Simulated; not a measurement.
# Angle-resolved view of monolayer NbSeS, part 4 of 4

Aim: the bands that angle-resolved photoemission would see on monolayer NbSeS, and the vacuum level.

DFT, LDA, plane-wave PAW, default files, scalar-relativistic.

So far. Step 2 (The crystal that the slab is cut from): At the Fermi level the DOS is 6.22 states/eV a cell, and on the broadened curves Nb 4d holds 71 % of the total there.

## Step 4: Bands by layer (continued)

The intensity has structure finer than the step of the table below, so its rows give means over 1 eV, whole bins alone (the curve runs from -15.4 to 1.38 eV). Peaks (eV: height): S K-beta -2.7: 99.9, -1.1: 61.8; S K-beta, E along x -2.7: 121; S K-beta, E along y -2.7: 121; S K-beta, E along z -3.4: 108, -1.1: 101; S L2,3 -12.1: 99.5.

Shapes are the site's partial DOS without matrix elements, which overweights lines from ligand s bands. The intensity by emission energy less the core level's binding energy, zero at the Fermi level; means over each step; 7 of 11 lines; values in % of the unpolarised maximum:

```csv
emission energy less the core level's binding energy (eV),S K-beta,"S K-beta, E along x","S K-beta, E along y","S K-beta, E along z","S L2,3",Nb L-beta2,Se K-beta valence
-14,0.641,0.512,0.512,0.898,7.92,6.51,2.58
-13,1.21,0.860,0.860,1.89,34.6,13.0,3.38
-12,1.46,1.15,1.15,2.08,79.4,19.0,3.97
-11,1.02,0.956,0.956,1.16,15.8,13.2,4.32
-10,1.10,1.10,1.10,1.10,3.71,8.23,5.11
-9,1.48,1.51,1.51,1.40,1.68,7.37,6.67
-8,2.23,2.32,2.32,2.04,0.975,8.87,9.50
-7,3.95,4.18,4.18,3.49,0.664,13.4,14.9
-6,10.0,10.9,10.9,8.25,0.580,25.8,26.5
-5,43.6,47.9,47.9,35.0,2.01,56.7,49.0
-4,72.4,72.1,72.1,73.2,4.74,85.8,73.7
-3,92.4,101,101,76.0,4.75,98.2,87.8
-2,59.6,65.2,65.2,48.5,1.28,91.5,96.7
-1,53.2,36.8,36.8,85.9,1.96,83.5,91.5
0,21.5,13.7,13.7,35.9,0.633,66.6,55.0
```

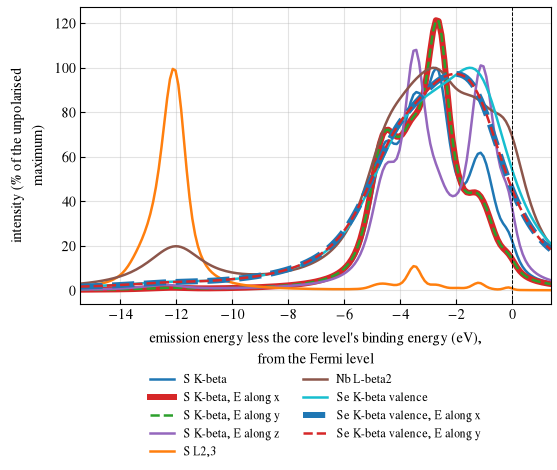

Intensity against emission energy less the core level's binding energy.

Sums over each group's atoms; left-over states aren't shared out by site. Site centres, by row:

```csv
group,element,shell,occupied states,centre of occupied part (eV),centre up to the window's top (eV)
layer 1,S,3s,1.715,-11.44,-10
layer 1,S,3p,4.298,-2.94,-1.428
layer 2,Nb,5s,0.5546,-8.577,-3.626
layer 2,Nb,4d,4.1,-3.338,0.2194
layer 3,Se,4s,1.796,-11.53,-10.51
layer 3,Se,4p,4.228,-2.498,-1.001
```

Window up to 6.4 eV. Shell moments, by row:

```csv
element,shell,occupied states an atom,centre of occupied part (eV),rms width of occupied part (eV),centre up to the window's top (eV),rms width up to the window's top (eV)
S,3s,1.715,-11.44,2.599,-10,5.14
S,3p,4.298,-2.94,1.534,-1.428,3.041
Nb,5s,0.5546,-8.577,4.642,-3.626,7.614
Nb,5p*,0.2763,-3.811,3.624,3.584,3.988
Nb,4d,4.1,-3.338,3.168,0.2194,3.816
Se,4s,1.796,-11.53,2.606,-10.51,4.595
Se,4p,4.228,-2.498,1.64,-1.001,2.952
```

Recipe: projected DOS times atomic cross section and asymmetry factor (linear light, 10° from the polarisation), occupied states only, Fermi edge at 77 K, a Lorentzian width of 0.1 eV growing by 0.05 eV per eV of binding energy, and a resolution of 0.45 eV. Each atom is damped by exp[−depth/(λ cos θ)], θ = 45° from the normal, λ from the universal curve. Curves are cut 10 eV under the photon energy, above any shell that the free atom's threshold puts out of reach, or at the lower edge of the window: 15.4 eV at 40.8 eV, 15.4 eV at 1486.7 eV and 15.4 eV at 5950 eV. A star in tables and legends marks shells that hold the states left over by the projection (1.0 % of the filled ones), a stand-in for orbitals that the files don't project on. Matrix elements of the solid and inelastic losses aren't modelled, nor non-dipole terms, which matter above 3 keV.

Share of each shell in the spectrum's area (%), by photon energy:

```csv
shell,40.8 eV,1486.7 eV,5950 eV
S 3s,12.9,21.1,23.9
S 3p,7.9,9.8,2.3
Nb 5s,0.3,1.3,2.9
Nb 4d,70.6,22.4,5.5
Se 4s,1.8,19.6,43.7
Se 4p,6.4,25.8,21.4
```

Cross sections used, in Mb an electron:

```csv
shell,40.8 eV,1486.7 eV,5950 eV
S 3s,0.21,9.8e-4,3.4e-5
S 3p,0.14,2.5e-4,2.5e-6
Nb 5s,0.027,2.0e-4,1.3e-5
Nb 4d,1.1,6.5e-4,5.9e-6
Se 4s,0.075,0.0011,6.6e-5
Se 4p,0.14,6.9e-4,1.9e-5
```

Regions along c: top from 10.3 to 14.7 Å, middle from 8.4 to 9.9 Å, bottom from 3.5 to 7.9 Å.

States with weight above 0.08 nearest the zero at K of the zone, within the window kept, -5.1 to 3.1 eV (levels that the program groups as degenerate share a row):

```csv
E (eV),"weight, total","weight, top","weight, middle","weight, bottom",spin
-3.24,1.00,0.30,0.40,0.21,down
-3.24,1.00,0.30,0.40,0.21,up
-2.40,1.00,0.36,0.07,0.41,down
-2.40,1.00,0.36,0.07,0.41,up
-1.43,1.00,0.26,0.28,0.29,down
-1.43,1.00,0.26,0.28,0.29,up
0.44,1.00,0.07,0.74,0.10,down
0.44,1.00,0.07,0.74,0.10,up
1.75,1.00,0.07,0.70,0.03,down
1.75,1.00,0.07,0.70,0.03,up
```

States with weight above 0.08 nearest the zero at Γ of the zone, within the window kept, -5.1 to 3.1 eV (levels that the program groups as degenerate share a row):

```csv
E (eV),"weight, total","weight, top","weight, middle","weight, bottom",spin
-2.59,2.00,0.62,0.95,0.06,down
-2.59,2.00,0.62,0.95,0.06,up
-1.22,1.00,0.22,0.16,0.40,down
-1.22,1.00,0.22,0.16,0.40,up
-1.04,2.00,0.23,0.80,0.53,down
-1.04,2.00,0.23,0.80,0.53,up
1.05,1.00,0.29,0.38,0.11,down
1.05,1.00,0.29,0.38,0.11,up
2.94,2.00,0.39,0.73,0.52,down
2.94,2.00,0.39,0.73,0.52,up
```

States with weight above 0.08 nearest the zero at M of the zone, within the window kept, -5.1 to 3.1 eV (levels that the program groups as degenerate share a row):

```csv
E (eV),"weight, total","weight, top","weight, middle","weight, bottom",spin
-2.85,1.00,0.38,0.28,0.10,down
-2.85,1.00,0.38,0.28,0.10,up
-1.19,1.00,0.24,0.23,0.36,down
-1.19,1.00,0.24,0.23,0.36,up
-0.94,1.00,0.19,0.19,0.42,down
-0.94,1.00,0.19,0.19,0.42,up
-0.10,1.00,0.22,0.52,0.09,down
-0.10,1.00,0.22,0.52,0.09,up
2.60,1.00,0.04,0.86,0.04,down
2.60,1.00,0.04,0.86,0.04,up
```

The largest force component on a free atom is 0.098 eV/Å. The relaxation held a dispersion term that this run leaves out, so the two needn't agree; the term doesn't enter the levels. The starting moments died away, so the state found is non-magnetic. At the Fermi level the DOS is 3.12 states/eV a cell, and on the broadened curves Nb 4d holds 72 % of the total there.

## Step 5: Results

```yaml
work_function: 6.10 eV (other face 6.01 eV)
```

**Reading.** The Fermi level of monolayer NbSeS lies 6.10 eV (other face 6.01 eV) below the vacuum. At 1486.7 eV the valence spectrum has its highest listed peaks within 13 eV at 1.2 eV (Se 4p), 2.6 eV (mixed, Nb 4d leading), 3.5 eV (mixed, Se 4p leading), 4.5 eV (mixed, Nb 4d leading) and 12.1 eV (mixed, S 3s leading). The shell named is the one with most of the intensity, cross sections included, not always the one with most states there. In the main run, from 1486.7 eV towards hard X-rays the Se 4s share grows by 24 points, as its cross section falls more slowly with photon energy than those of the shells it gains on. The structure comes from a computed Materials Project entry, not from a measurement. The in-plane lattice is the parent's, not this functional's own. Small or evenly spaced maxima in the DOS and spectra can be ripples of the k-mesh.

Measured cost of the runs behind these results (NbSeS, cutoff 420 eV), all on 2 threads of Intel Xeon 6975P-C (Granite Rapids), shared host:

| run | level | atoms | k-mesh | dense mesh | wall time |
| --- | --- | --- | --- | --- | --- |
| SCF, fields at the nuclei and DOS | LDA | 6 | 12×12×4 | 18×18×6 | 20 s |
| relaxation of atoms | LDA+D3(BJ), spin-polarised | 3 | 12×12×1 | – | 20 s |
| SCF, states at listed k-points, fields at the nuclei and DOS | LDA, spin-polarised | 3 | 12×12×1 | – | 16 s |

[Logs are printed without paths, hosts, clocks, repeated set-up lines and the standing remarks that a program may print on its own settings, such as how far it seeks lower states.]

[Hosts, paths, dates, database ids (printed as entryN), source tags and the programs' standing remarks are cut or masked in the printed files.]

[Maps of the electrostatic potential energy from the program leave out the sawtooth potential of an applied field or a dipole correction, so their vacuum need not be flat; work functions include it.]
